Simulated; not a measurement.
**Monolayer GeS, strain -1 %: surface electronic structure**

Aim: the bands that angle-resolved photoemission would see on monolayer GeS, strain -1 %, and the vacuum level.

Main program and level: unnamed code; DFT, PBEsol, plane-wave PAW, scalar-relativistic; PAW set soft_1.

## 1. Set-up

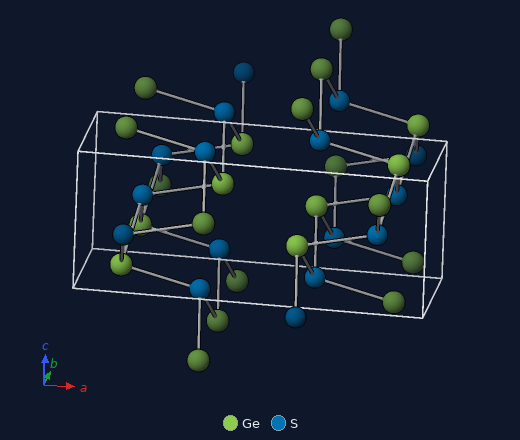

The starting structure, seen slightly off an axis (germanium green, sulfur blue). 1×2×1 cells are drawn. Some periodic images of atoms are drawn too.

## 2. The crystal that the slab is cut from

The crystal itself, as given and without relaxation, is the reference for what the surface changes.

Input file input.yaml:

```yaml
crystal:
  lattice:
    - [10.481, 0.0, 0.0]
    - [0.0, 3.646, 0.0]
    - [0.0, 0.0, 4.299]
  atoms:
    - { symbol: Ge, position: [0.8779, 0.75, 0.8723] }
    - { symbol: Ge, position: [0.6221, 0.25, 0.3723] }
    - { symbol: Ge, position: [0.3779, 0.75, 0.6277] }
    - { symbol: Ge, position: [0.1221, 0.25, 0.1277] }
    - { symbol: S, position: [0.1505, 0.75, 0.4977] }
    - { symbol: S, position: [0.3495, 0.25, 0.9977] }
    - { symbol: S, position: [0.6505, 0.75, 0.0023] }
    - { symbol: S, position: [0.8495, 0.25, 0.5023] }
kpoints:
  mp_grid: { grid: [4, 8, 6] }
scf:
  occupations: { method: fermi_dirac, width: 0.02 }
  n_extra_bands: 12
hamiltonian:
  xc: pbesol
  pseudopotentials: { kind: paw, paw: { folder: soft_1 }, xc_functional: pbe }
output:
  forces: true
  stress: true
  dos:
    projected: true
    de: 0.05
    e_range: [-30, 12]
    nscf_kmesh: { grid: [4, 12, 10] }
```

Launch:

```bash
$ dft run input.yaml --threads 4 --pin off --max-ram 11264MiB --backend cpu --events-out ev --progress --plain --runs-dir out
```

Numbers of over 12 decimals in the logs are rounded to 6 here.

Log:

```text
scf.n_extra_bands = 12 over 40 filled bands (N_el = 80.0): the run solves 52 bands
Engine: dft, x86_64-unknown-linux-gnu
Pseudopotentials: kind: paw
Pseudopotential: Ge, paw, valence charge 14, recommended cutoff 420 eV (normal), soft_1/Ge.paw
Pseudopotential: S, paw, valence charge 6, recommended cutoff 420 eV (normal), soft_1/S.paw
Functional definition: PBEsol
  exchange = pbesol_x
  correlation = pbesol_c
Crystal: 8 atoms, lattice volume = 164.281 Å³
Basis set: ecut = 420 eV, 3225 PW (Γ), exchange–correlation on 144×50×60 points (8 copies of the dense FFT grid, shifted against one another)
Bands: 52, of which v1, the nominal top of the filled ones, is band 40 counted from 1 (39 counted from 0)
Symmetry: 8 space group operations
Space group: Pnma (ITA 62), of the structure as read, at distance tolerance 5.5e-5 Å
k-points: 60 of 192
Non-local potential: Ge, projectors of the file, l = 0: 2, l = 1: 2, l = 2: 3, l = 3: 1
Non-local potential: S, projectors of the file, l = 0: 2, l = 1: 2, l = 2: 1
PAW form: soft (Blöchl's): semilocal exchange-correlation on the pseudo side does not see the compensation charge
PAW frozen core: Ge, regenerated for the run's functional, and the local potential with it (the file was generated under x = pbe(κ = 0.804, μ = 0.219515), c = pbe(β = 0.066725))
PAW frozen core: S, regenerated for the run's functional, and the local potential with it (the file was generated under x = pbe(κ = 0.804, μ = 0.219515), c = pbe(β = 0.066725))
PAW one-centre angular grid: Ge, 590 points (default); XC on 64 Gauss nodes
PAW one-centre angular grid: S, 110 points (default); XC on 64 Gauss nodes
Initial density: superposition of atomic densities (chi_scale 0.1, normalization cell, long waves kept (reshape's long-wave potential 0.02 eV rms))
Initial wavefunctions: pseudopotential atomic-orbital guess
Functional: x = pbesol(κ = 0.804, μ = 0.123457), c = pbesol(β = 0.046)
SCF iter   1: F=—  HF=-20556.305798 eV  |F-HF|=—  |Δ(HF+E_count)|=         —  Δρ=2.88e-2  dr2=1.13e0  ethr=3.10e-3  ⟨swp⟩=6.2  Hψ=12652  notcnv=0  defer=7
preconditioner: auto → Resta (q_TF=auto, 2.420 Å⁻¹)  ε∞=2.8  [insulator: Δε(μ)=1.089 eV  Ē_g=19.196 eV  σ=0.020 eV  W_gap=1.00  n_scr=44 (ndim 8)  ℏωp=25.9 eV  f_vac=0.000  D(μ)=0.00/eV (n_scr^D=0)  ε∞_Penn≈2.8]
SCF iter   2: F=—  HF=-20556.060306 eV  |F-HF|=—  |Δ(HF+E_count)|=   2.45e-1  Δρ=1.48e-2  dr2=2.74e-1  ethr=1.42e-3  ⟨swp⟩=2.1  Hψ=4006  notcnv=0  defer=326
SCF iter   3: F=—  HF=-20556.006093 eV  |F-HF|=—  |Δ(HF+E_count)|=   5.42e-2  Δρ=2.36e-3  dr2=7.89e-3  ethr=3.42e-4  ⟨swp⟩=3.2  Hψ=5629  notcnv=0  defer=326
SCF iter   4: F=—  HF=-20556.003793 eV  |F-HF|=—  |Δ(HF+E_count)|=   2.30e-3  Δρ=9.31e-4  dr2=1.28e-3  ethr=9.87e-6  ⟨swp⟩=2.0  Hψ=5588  notcnv=0  defer=326
SCF iter   5: F=—  HF=-20556.003688 eV  |F-HF|=—  |Δ(HF+E_count)|=   1.05e-4  Δρ=2.52e-4  dr2=1.09e-4  ethr=1.60e-6  ⟨swp⟩=2.0  Hψ=5194  notcnv=0  defer=326
SCF iter   6: F=—  HF=-20556.003726 eV  |F-HF|=—  |Δ(HF+E_count)|=   3.81e-5  Δρ=6.56e-5  dr2=5.54e-6  ethr=1.37e-7  ⟨swp⟩=3.0  Hψ=5194  notcnv=0  defer=326
SCF iter   7: F=—  HF=-20556.003798 eV  |F-HF|=—  |Δ(HF+E_count)|=   7.23e-5  Δρ=1.06e-5  dr2=1.75e-7  ethr=6.92e-9  ⟨swp⟩=2.0  Hψ=4116  notcnv=0  defer=326
SCF iter   8: F=-20556.003798 eV  HF=-20556.003798 eV  |F-HF|=3.61e-9  |Δ(HF+E_count)|=   1.29e-7  Δρ=2.08e-6  dr2=8.37e-9  ethr=1.25e-10  ⟨swp⟩=11.9  Hψ=14905  notcnv=0
SCF 1 converged in 8 iterations: F = -20556.003798 eV  dr2 = 8.37e-9
  greatest PAW one-centre occupation: 0.998 electrons in one spin orbital (limit 2), on the Ge atom at site 2 (counted from 0), in its partial waves of l = 2
NSCF: frozen V_eff on 126 k-points
SCF converged after 8 iterations
Free energy (F): -20556.003798 eV
Harris-Foulkes:  -20556.003798 eV  (|F-HF|=3.61e-9)
Internal energy: -20556.003798 eV  (E = F + TS)
E sigma→0 (E₀):  -20556.003798 eV
Fermi energy:    7.978870 eV
--- Per-component energies (eV) ---
  E_band       = -609.350538
  E_kinetic    = 785.185656
  E_local      = -9403.090311  (includes V_loc(G=0)·N_el)
  E_nonlocal   = 998.060759
  E_hartree    = 4382.118745
  E_xc         = -637.007433
  E_vxc        = -590.594204  (∫ρ·V_xc dr)
  E_paw        = -10235.114295  (= ΣΔE_a)
  E_vpaw       = -1163.149086  (= ΣTr[D̂ρ^β])
  E_aug_tail   = 0.000068  (compensation charges beyond the density's cutoff)
  E_ewald      = -6450.076537
  E_core_change = 3.919549  (= ΣΔE_core)
  E_smearing   = -0.000000  (= −TS)
  E_closure    = -0.000000  (closes the sum)
  Σ components = -20556.003798   (vs F -20556.003798, Δ=0.00e0)
--- Forces (eV/Å), atoms counted from 1 ---
  atom   1  Ge     0.04263162     0.00000000     0.07058997
  atom   2  Ge    -0.04263162     0.00000000     0.07058997
  atom   3  Ge     0.04263162    -0.00000000    -0.07058997
  atom   4  Ge    -0.04263162    -0.00000000    -0.07058997
  atom   5  S     -0.01809704     0.00000000     0.07663743
  atom   6  S      0.01809704     0.00000000     0.07663743
  atom   7  S     -0.01809704    -0.00000000    -0.07663743
  atom   8  S      0.01809704    -0.00000000    -0.07663743
  max |Σ_I F_I| component: 3.47e-18 eV/Å
--- Stress (GPa, compression-positive) ---
       -1.145622       0.000000      -0.000000
        0.000000      -0.830788      -0.000000
       -0.000000      -0.000000      -0.930421
  P = ⅓ Tr σ = -0.9689 GPa (-9.689 kbar)
--- Band table (eV; the first three rows and the last of 60) ---
  k-point 0: bands = [... 36 lower, 5.7906, 6.5906, 6.6005, 7.4484, 8.5015, 9.9292, 10.1248, 10.4282, ... 8 higher]
  k-point 1: bands = [... 36 lower, 5.8621, 6.1259, 7.0318, 7.3400, 8.6365, 9.7582, 10.1585, 10.2517, ... 8 higher]
  k-point 2: bands = [... 36 lower, 5.8363, 6.9881, 7.0383, 7.4163, 8.9460, 9.2807, 9.5014, 9.9647, ... 8 higher]
  k-point 59: bands = [... 36 lower, 6.0069, 6.0069, 6.0069, 6.0069, 10.2116, 10.2116, 10.2116, 10.2116, ... 8 higher]
```

Elapsed: 10 s, on 4 threads of Intel Xeon 6975P-C (Granite Rapids), shared host; peak memory 0.81 GiB.

This step gave:

| Item | Value |
| --- | --- |
| free energy | -20556.0038 eV |
| Fermi energy | 7.979 eV |
| symmetry operations | 8 |
| pressure | -0.9689 GPa |
| gap on the k-mesh | 1.053 eV |
| zero of energy | valence-band maximum |
| share of occupied states in no projected shell | 0.0041 of the occupied states in the window |

The DOS has structure finer than the step of the table below, so its rows give means over 2.5 eV, whole bins alone (the curve runs from -25.9 to 3.81 eV). Peaks (eV: height): total -24.39: 296; S 3p -3.59: 3.63, -2.79: 4.13, -2.29: 5.11, -1.19: 3.66; Ge 4p -12.59: 1.59, -4.09: 1.60, 2.71: 4.10, 3.51: 4.04; Ge 4s -12.89: 0.510, -8.19: 3.24, -7.49: 1.91, -0.59: 1.04; S 3s -12.59: 8.22.

Table of DOS by E, zero at the valence-band maximum; means over each step; values in states/eV/cell:

```tsv
E (eV)	total	S 3p	Ge 4p	Ge 4s	S 3s	Ge 3d
-17.5	0	0	0	0	0	0
-15.0	0.585	0.0149	0.0982	0.131	0.339	0
-12.5	2.62	0.0437	0.436	0.220	1.90	0.00540
-10.0	0.0893	0.0271	0.00461	0.0533	0.00407	0
-7.5	2.85	0.823	0.168	1.57	0.272	0.00146
-5.0	2.84	1.61	0.879	0.218	0.111	0.00283
-2.5	5.07	3.38	1.22	0.305	0.0856	0.00583
0.0	1.97	1.11	0.402	0.389	0.0262	0.00104
2.5	4.78	1.05	2.80	0.192	0.281	0.00180
```

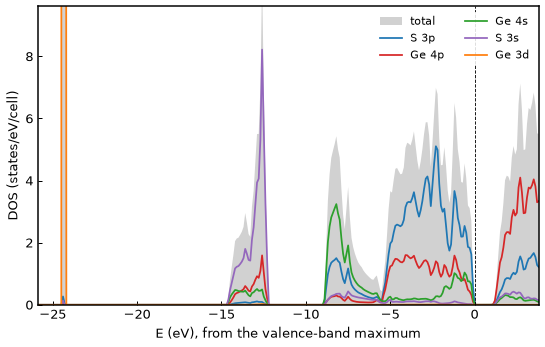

DOS against E. The peaks of deep states run off the scale.

Simulated valence spectra by photon energy, shown to 13 eV, since a deeper line would dwarf them at some energies; the 100 % can be that line's tail at the edge; this run's widths, added to any smearing of the DOS itself: Gaussian 0.1 eV, Lorentzian 0.1 eV plus 0.03 an eV of depth. Table of intensity by binding energy, zero at the valence-band maximum; values in % of the maximum within 13 eV:

```tsv
binding energy (eV)	21.2 eV	40.8 eV	1253.6 eV	1486.7 eV	5414.7 eV
0	9.49	5.05	6.37	6.06	5.75
2	78.7	31.9	34.6	31.7	20.2
4	76.4	31.6	34.5	31.7	18.6
6	8.40	11.3	14.6	14.6	17.1
8	23.7	37.3	54.1	55.3	75.9
10	0.957	3.02	4.24	4.06	3.97
12	-	22.3	23.1	22.8	22.1
```

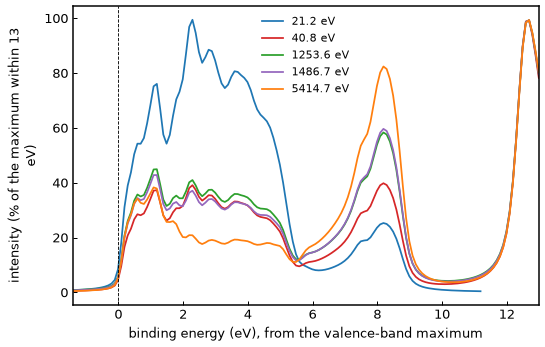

Intensity against binding energy.

Recipe: projected DOS times atomic cross section and asymmetry factor (linear light, 0° from the polarisation), occupied states only, Fermi edge at 77 K, a Lorentzian width of 0.1 eV growing by 0.03 eV per eV of binding energy, and a resolution of 0.1 eV. Curves are cut 10 eV under the photon energy, above any shell that the free atom's threshold puts out of reach, or at the lower edge of the window: 11.2 eV at 21.2 eV, 25.9 eV at 40.8 eV, 25.9 eV at 1253.6 eV, 25.9 eV at 1486.7 eV and 25.9 eV at 5414.7 eV. Matrix elements of the solid and inelastic losses aren't modelled, nor non-dipole terms, which matter above 3 keV.

Share of each shell in the spectrum's area (%), by photon energy:

```tsv
shell	21.2 eV	40.8 eV	1253.6 eV	1486.7 eV	5414.7 eV
Ge 4s	0.0	7.7	6.1	7.8	35.2
Ge 4p	20.9	4.9	3.1	3.6	6.2
Ge 3d	0.0	56.0	78.2	74.4	28.7
S 3s	0.0	19.6	8.1	9.7	27.0
S 3p	79.1	11.9	4.5	4.6	2.9
```

## 3. Relaxation

System of this step: GeS. The cell holds 4 atoms: 2 Ge and 2 S. Cell: a = 3.610 Å, b = 4.256 Å, c = 17.681 Å, α = 90.0°, β = 90.0°, γ = 90.0°. It derives from GeS. How the cell was made: sheets cut from a layered crystal; 1 sheet; biaxial strain (%): -1. Regions: L1, 2 atoms (1 S and 1 Ge); L2, 2 atoms (1 Ge and 1 S). Vacuum lies along c.

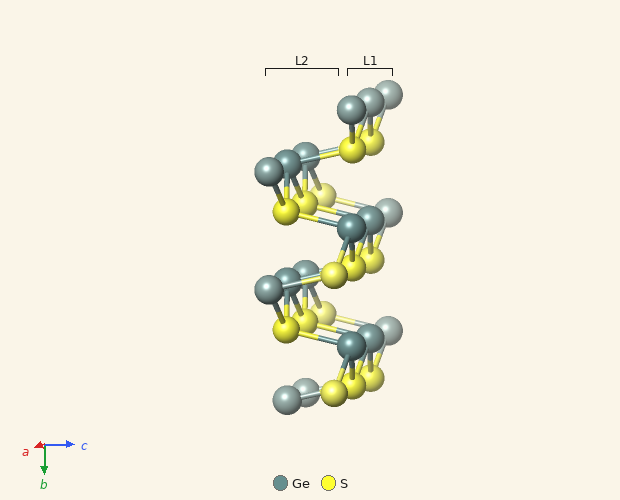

The cell of this step (germanium teal, sulfur yellow). 2×2×1 cells are drawn. Some periodic images of atoms are drawn too.

Levels and vacuum steps follow bond lengths, so the atoms are relaxed first. A dispersion term is on.

Input file input.yaml:

```yaml
crystal:
  lattice:
    - [3.60954, 0.0, 0.0]
    - [0.0, 4.25601, 0.0]
    - [0.0, 0.0, 17.6810398]
  atoms:
    - { symbol: Ge, position: [0.75, 0.6277, 0.575816802] }
    - { symbol: S, position: [0.25, 0.9977, 0.558981797] }
    - { symbol: S, position: [0.75, 0.4977, 0.441018203] }
    - { symbol: Ge, position: [0.25, 0.1277, 0.424183198] }
kpoints:
  mp_grid: { grid: [6, 6, 1] }
scf:
  occupations: { method: fermi_dirac, width: 0.02 }
  n_extra_bands: 8
hamiltonian:
  xc: pbesol
  pseudopotentials: { kind: paw, paw: { folder: soft_1 }, xc_functional: pbe }
  dispersion: d3bj
output:
  forces: true
  write_potential: true
  volumetric_format: []
relax:
  f_tol: 0.03
  max_steps: 45
```

Log:

```text
[...]
Crystal: 4 atoms, lattice volume = 271.620 Å³
Basis set: ecut = 420 eV, 5257 PW (Γ), exchange–correlation on 50×60×240 points (8 copies of the dense FFT grid, shifted against one another)
Bands: 28, of which v1, the nominal top of the filled ones, is band 20 counted from 1 (19 counted from 0)
Symmetry: 4 space group operations
[...]
k-points: 16 of 36 (time reversal used)
[...]
SCF iter   1: F=—  HF=-10278.737885 eV  |F-HF|=—  |Δ(HF+E_count)|=         —  Δρ=1.96e-2  dr2=1.60e0  ethr=3.10e-3  ⟨swp⟩=9.4  Hψ=2657  notcnv=0
[...]
SCF iter   6: F=-10278.310251 eV  HF=-10278.310244 eV  |F-HF|=7.55e-6  |Δ(HF+E_count)|=   6.99e-5  Δρ=4.57e-5  dr2=6.12e-6  ethr=5.63e-8  ⟨swp⟩=12.9  Hψ=4103  notcnv=0
SCF 1 converged in 6 iterations: F = -10278.310251 eV  dr2 = 6.12e-6
[...]
relax step   1: F+E_penalty+E_count = -10278.31025141 eV  Δ(F+E_penalty+E_count) = +0.000e0 eV  max|allowed force component| = 2.567e-1 eV/Å  Δτ_max = 0.0000 Å  (6 SCF iters, dr2 threshold 2.25e-5 eV, accepted)
[...]
iter 1 solved again at ethr=3.16e-6 eV; its pass at ethr=3.10e-3 eV (dr2=1.27e-3 eV) is discarded
[...]
SCF iter   4: F=-10278.330639 eV  HF=-10278.330639 eV  |F-HF|=3.26e-7  |Δ(HF+E_count)|=   7.66e-6  Δρ=2.67e-5  dr2=1.76e-6  ethr=1.03e-8  ⟨swp⟩=10.8  Hψ=3440  notcnv=0
SCF 2 converged in 4 iterations: F = -10278.330639 eV  dr2 = 1.76e-6
[...]
relax step   2: F+E_penalty+E_count = -10278.33063866 eV  Δ(F+E_penalty+E_count) = -2.039e-2 eV  max|allowed force component| = 1.506e-1 eV/Å  Δτ_max = 0.0332 Å  (4 SCF iters, dr2 threshold 4.12e-6 eV, accepted)
SCF iter   1: F=—  HF=-10278.342351 eV  |F-HF|=—  |Δ(HF+E_count)|=         —  Δρ=1.95e-3  dr2=5.18e-3  ethr=1.21e-4  ⟨swp⟩=6.3  Hψ=1540  notcnv=0  defer=44
[...]
SCF iter   5: F=-10278.341788 eV  HF=-10278.341789 eV  |F-HF|=5.70e-7  |Δ(HF+E_count)|=   1.08e-6  Δρ=1.22e-5  dr2=7.45e-7  ethr=3.54e-9  ⟨swp⟩=12.0  Hψ=3453  notcnv=0
SCF 3 converged in 5 iterations: F = -10278.341788 eV  dr2 = 7.45e-7
  Residual-converged pass: ⟨swp⟩=1.0  Hψ=512  notcnv=0  max |occ|·‖R‖ = 7.0e-9 eV (tolerance 1.0e-8 eV)  dr2=7.45e-7  dr2_onsite=1.51e-7  max |Δocc| = 3.7e-29
relax step   3: F+E_penalty+E_count = -10278.34178806 eV  Δ(F+E_penalty+E_count) = -1.115e-2 eV  max|allowed force component| = 2.043e-2 eV/Å  Δτ_max = 0.0548 Å  (5 SCF iters, dr2 threshold 1.42e-6 eV, accepted)
[...]
SCF iter   2: F=-10278.341789 eV  HF=-10278.341788 eV  |F-HF|=3.18e-8  |Δ(HF+E_count)|=   2.31e-5  Δρ=4.23e-6  dr2=5.06e-8  ethr=2.50e-10  ⟨swp⟩=9.0  Hψ=3151  notcnv=0
SCF 4 converged in 2 iterations: F = -10278.341789 eV  dr2 = 5.06e-8
relax step   4: F+E_penalty+E_count = -10278.34178853 eV  Δ(F+E_penalty+E_count) = -4.694e-7 eV  max|allowed force component| = 2.062e-2 eV/Å  Δτ_max = 0.0000 Å  (2 SCF iters, accepted)
NSCF: frozen V_eff on 16 k-points
the band table was solved once a step of the walk had ended and its energy, with any forces and stress, was formed, with the checks that follow a solve (2961 applications of the Hamiltonian). They found nothing against the state; the energy, forces and stress were not computed again (output.eigenvalues in the input reference)
SCF converged after 2 iterations
Free energy (F): -10278.341789 eV
[...]
Internal energy: -10278.341789 eV  (E = F + TS)
E sigma→0 (E₀):  -10278.341789 eV
Fermi energy:    -0.415226 eV
[...]
--- Forces (eV/Å), atoms counted from 1 ---
  atom   1  Ge    -0.00000000     0.02062493    -0.01323380
  atom   2  S      0.00000000    -0.02061012    -0.00093087
  atom   3  S      0.00000000    -0.02061012     0.00093087
  atom   4  Ge    -0.00000000     0.02062493     0.01323380
  max |Σ_I F_I| component: 2.96e-5 eV/Å
--- Band table (eV; the first three rows and the last of 16) ---
  k-point 0: bands = [... 16 lower, -4.2964, -3.1015, -2.8235, -1.3332, 0.4076, 1.6701, 2.5499, 3.1567, ... 4 higher]
  k-point 1: bands = [... 16 lower, -4.1493, -2.8150, -2.3183, -1.6926, 0.6744, 1.8932, 1.9318, 2.8973, ... 4 higher]
  k-point 2: bands = [... 16 lower, -3.6195, -2.9003, -2.1935, -1.1692, 0.8649, 1.3081, 2.0310, 2.2388, ... 4 higher]
  k-point 15: bands = [... 16 lower, -5.1191, -5.1191, -2.6784, -2.6784, 2.3544, 2.3544, 3.7697, 3.7697, ... 4 higher]
--- Relaxed structure (4 steps of the walk, 4 accepted, 0 SCFs on fresh bases) ---
  F+E_penalty+E_count = -10278.34178853 eV   max|allowed force component| = 2.062e-2 eV/Å
  atoms:
    - { symbol: Ge, position: [0.750000, 0.618440, 0.571373] }
    - { symbol: S, position: [0.25, 1.006960, 0.561197] }
    - { symbol: S, position: [0.750000, 0.506960, 0.438803] }
    - { symbol: Ge, position: [0.25, 0.118440, 0.428627] }
```

The job ended after 4.6 s (4 threads; peak memory 0.55 GiB).

The steps of the relaxation:

```tsv
step	energy less that of the first step (eV)	largest force component (eV/Å)
1	0.0000	0.2567
2	-0.0204	0.1506
3	-0.0315	0.0204
4	-0.0315	0.0206
```

The run keeps the 4 symmetry operations that it works with, so distortions that break them were not tested.

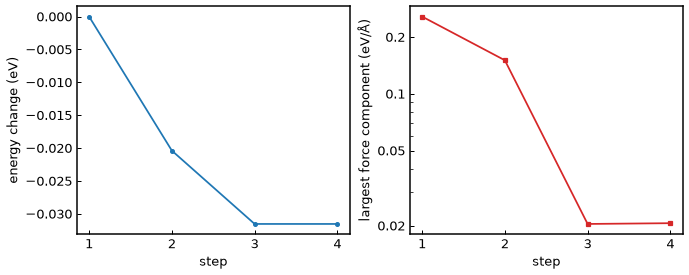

Energy and largest force along the relaxation.

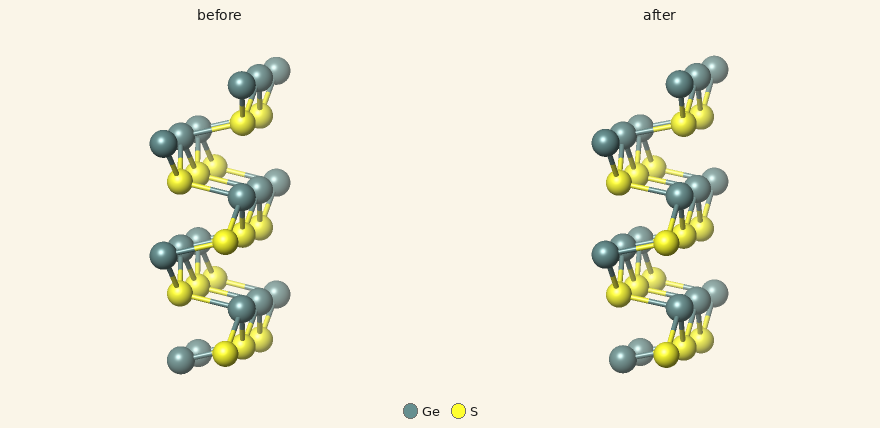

The structure before and after the relaxation, drawn at the same scale.

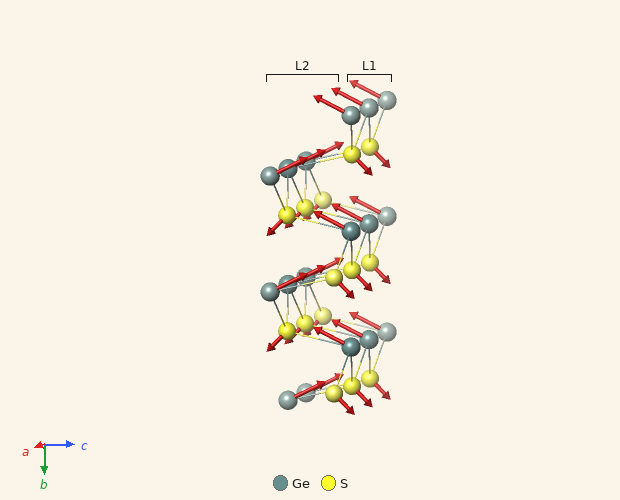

Displacements in the relaxation, exaggerated; the longest in the cell stands for 0.09 Å. 2×2×1 cells are drawn. Some periodic images of atoms are drawn too.

The atoms that moved most (Å):

```tsv
atom	dx	dy	dz	length
Ge1	0.000	-0.039	-0.079	0.088
Ge4	0.000	-0.039	0.079	0.088
S2	0.000	0.039	0.039	0.056
S3	0.000	0.039	-0.039	0.056
```

Final coordinates:

```xyz
4
Lattice="3.6095 0.0000 0.0000 0.0000 4.2560 0.0000 0.0000 0.0000 17.6810" Properties=species:S:1:pos:R:3
Ge    2.7072    2.6321   10.1025
S     0.9024    4.2856    9.9225
S     2.7072    2.1576    7.7585
Ge    0.9024    0.5041    7.5786
```

A gap read on the k-mesh alone can miss the band edges.

Numbers from this step:

```
free energy                                                         : -10278.3418 eV
Fermi energy                                                        : -0.4152 eV
symmetry operations                                                 : 4
gap on the k-mesh                                                   : 1.508 eV
ionisation potential, upper face                                    : 4.874 eV
upper vacuum level less the lowest empty level (Kohn–Sham affinity) : 3.366 eV
ionisation potential, lower face                                    : 4.874 eV
```

The relaxation ends 7.9 meV an atom lower, with a largest force component of 0.021 eV/Å.

(Continued in part 2 of 2.)

[Logs are printed without paths, hosts, clocks, repeated set-up lines and the standing remarks that a program may print on its own settings, such as how far it seeks lower states.]

[Hosts, paths, dates, database ids (printed as entryN), source tags and the programs' standing remarks are cut or masked in the printed files.]

[Maps of the electrostatic potential energy from the program leave out the sawtooth potential of an applied field or a dipole correction, so their vacuum need not be flat; work functions include it.]
